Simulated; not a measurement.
# Predicting a coupling of HfCo from a short series in isotropic strain

How does one exchange coupling of HfCo follow strain? One row of the series is withheld as a test of the fit.

Calculated with an electronic-structure code; PBEsol; plane-wave spin-polarised DFT, collinear, PAW, exchange couplings from one run's states; PAW set soft_1.

In doubt: warnings of the run leave room for a lower electronic state (in some of the runs), so energies may not be the lowest and differences between runs may mislead.

**1. The starting structure**

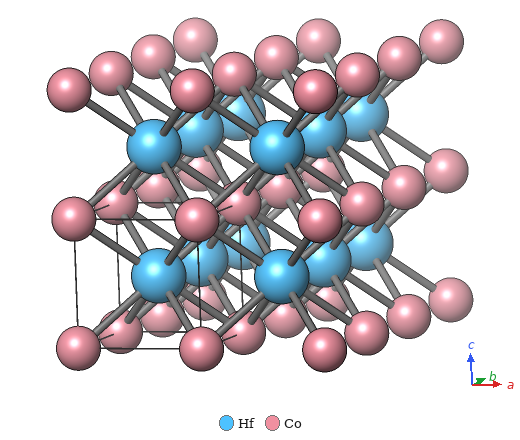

The cell as given, slightly off an axis (hafnium blue, cobalt pink). 2×3×2 cells are drawn. Some periodic images of atoms are drawn too.

**2. The reference run**

File input.yaml:

```yaml
crystal:
  lattice:
    - [3.164, 0.0, 0.0]
    - [0.0, 3.164, 0.0]
    - [0.0, 0.0, 3.164]
  atoms:
    - { symbol: Hf, position: [0.5, 0.5, 0.5] }
    - { symbol: Co, position: [0.0, 0.0, 0.0], spin: 0.7 }
magnetization:
  spin_polarized: true
kpoints:
  mp_grid: { grid: [12, 12, 12] }
  band_path:
    path:
      - [0.0, 0.0, 0.0]
      - [0.0, 0.5, 0.0]
      - [0.5, 0.5, 0.0]
      - [0.0, 0.0, 0.0]
      - [0.5, 0.5, 0.5]
      - [0.0, 0.5, 0.0]
      - [0.5, 0.5, 0.5]
    npoints: 11
hamiltonian:
  xc: pbesol
  pseudopotentials: { kind: paw, paw: { folder: soft_1 }, xc_functional: pbe }
scf:
  occupations: { method: fermi_dirac, width: 0.1 }
  lower_state_search: "off"
output:
  write_bands: true
  eigenstates:
    nscf_kmesh: { grid: [12, 12, 12] }
    top_band: c44
    exchange_couplings: { magnetic: [{ species: Co }] }
checkpoint:
  read: ground.run
```

Launch:

```
> dft run input.yaml --threads 4 --pin off --max-ram 8192MiB --backend cpu --events-out ev --progress --plain --runs-dir out
```

Numbers of over 12 decimals in the logs are rounded to 6 here.

Output:

```text
[...]
k-point 0 ↑: bands = [... 18 lower, 17.5640, 17.5640, 17.5640, 20.0438, 20.0438, 24.4239, 24.4239, 24.4239, ... 1 higher]
  k-point 1 ↑: bands = [... 18 lower, 17.5575, 17.5575, 17.5839, 19.9759, 20.0703, 23.8644, 23.8644, 24.3973, ... 1 higher]
  k-point 2 ↑: bands = [... 18 lower, 17.5422, 17.5422, 17.6392, 19.7774, 20.0892, 22.8910, 22.8910, 24.3237, ... 1 higher]
  k-point 83 ↓: bands = [... 18 lower, 17.3399, 17.3399, 17.3399, 19.0115, 19.0115, 23.9990, 25.9187, 25.9187, ... 1 higher]
[key lines of the parts left out:]
SCF converged after 2 iterations
Magnetization: 0.5841 μB (21.7920 up, 21.2080 down)
Free energy (F): -20692.559976 eV
Fermi energy:    19.189567 eV
```

Wall time 81 s (4 threads of Arm Neoverse V2, shared host); peak memory 1.3 GiB.

The state is ferromagnetic, the couplings are taken by the formula for constrained moments, and E = −Σ J_ij e_i·e_j over ordered pairs of unit vectors. The series follows the Co–Co pairs at 3.16 Å that are the strongest in this run. The other runs scale the cell and the atoms with it by 1 + ε, without relaxing, and converge the same order anew.

**3. The series**

| strain ε (%) | J (meV) | mean-field temperature (K) | largest moment (μB) | cheapest rotation on the mesh | gap |
| --- | --- | --- | --- | --- | --- |
| -2 | 0.4979 | 47.5 | 0.44 | negative | none |
| -1 | ? | ? | ? | ? | ? |
| 0 | 1.336 | 110 | 0.69 | negative | none |
| +1 | 2.307 | 154 | 0.84 | negative | none |
| +2 | 3.485 | 208 | 0.96 | negative | none |
| +4 | 5.271 | 303 | 1.12 | not negative | none |

Not in the table, since the run failed, left the order or spin state, lacked empty bands or strained the cell another way: isotropic strain -4 % (J = 0.00621 meV, largest moment 0.0542 μB). The cheapest rotation is the lowest energy of a small turn of the moments; a negative one marks a state that is not the lowest by its couplings. Wanted: J at strain ε = -1 %.

**4. The fit**

J is a net of several terms, and no law is assured; as a first guess try a power of the distance, |J| ∝ d^(−n), a straight line of ln|J| against ln(1 + ε): ln|J| = a + b ln(1 + ε), with n = −b.

| x = ln(1 + ε) | y = ln\|J\| | x − x̄ | y − ȳ | fit |
| --- | --- | --- | --- | --- |
| -0.02020 | -0.6974 | -0.0300 | -1.37 | -0.5500 |
| 0 | 0.2897 | -0.00975 | -0.378 | 0.2713 |
| 0.009950 | 0.8359 | 2.0e-4 | 0.168 | 0.6758 |
| 0.01980 | 1.248 | 0.0100 | 0.581 | 1.076 |
| 0.03922 | 1.662 | 0.0295 | 0.994 | 1.866 |

With x̄ = 0.009754 and ȳ = 0.6678, least squares gives b = Σ(x − x̄)(y − ȳ)/Σ(x − x̄)² = 40.65 and a = ȳ − b x̄ = 0.2713. At x = -0.01005 the line gives y = -0.1373, so J = 0.872 meV.

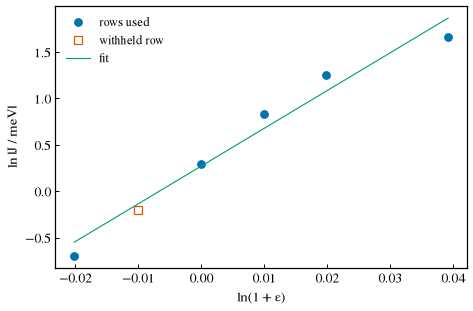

The straight-line fit, with the withheld run beside it.

**5. Summary of results**

```
J predicted by the fit                     : 0.872 meV
J of the withheld run                      : 0.816 meV
mean-field temperature of the withheld run : 74.2 K
largest moment of the withheld run         : 0.555 μB
its cheapest rotation and gap              : negative, none
```

**Reading.** The fit predicts 0.872 meV, and the withheld run gave 0.816 meV: a miss of 6.9 %. The line holds the rows used within 23 % of J, so this law does not describe the series. No exponent is read from so poor a fit. In 6 of the 6 runs the program gave no Tyablikov temperature (state not lowest and mean unsettled). Where the cheapest rotation is negative the state is not the lowest by its own couplings, or nearly so, and the mean-field temperature can be that of another order; the fit is made on J alone.

Caveats: Computed site moments are counted inside spheres whose size follows the cell. Atoms were strained with the cell and not relaxed. Temperatures are mean-field values for classical spins, which lie above the model's own transition. Against total energies, these couplings put the other orders at 10 meV («antiferro q=(1/2,1/2,1/2) +−», self-consistent 9.5) and 17 meV («antiferro q=(0,0,1/2) +−», self-consistent 10) a magnetic atom above «ferro +» (free energies at a smearing of 0.1 eV; pairs out to 11.4 Å, the last 1 Å of which moves the sums by up to 0.98 meV; q in fractions of the reciprocal vectors of the smallest cell). Against total energies, removing the moments altogether costs 11 meV a magnetic atom in free energy at this smearing and 16 meV at zero width, no more than the order of the 14 meV that disordering costs in the model, so a model of fixed moments is doubtful. The cell is a database entry; whether it is the phase that this substance takes at low temperature was not checked, so the results belong to this structure alone. The program's own search for lower states was off in the run that this rests on.

[Logs and program files are shortened in this print: banners, set-up blocks, solver, clock and traceback lines can be left out without a mark of their own.]

[Logs are printed without paths, hosts, clocks, repeated set-up lines and the standing remarks that a program may print on its own settings, such as how far it seeks lower states.]

[Hosts, paths, dates, database ids (printed as entryN), source tags and the programs' standing remarks are cut or masked in the printed files.]

[Where a cell is said to come from a database of computed structures, the database is the Materials Project.]
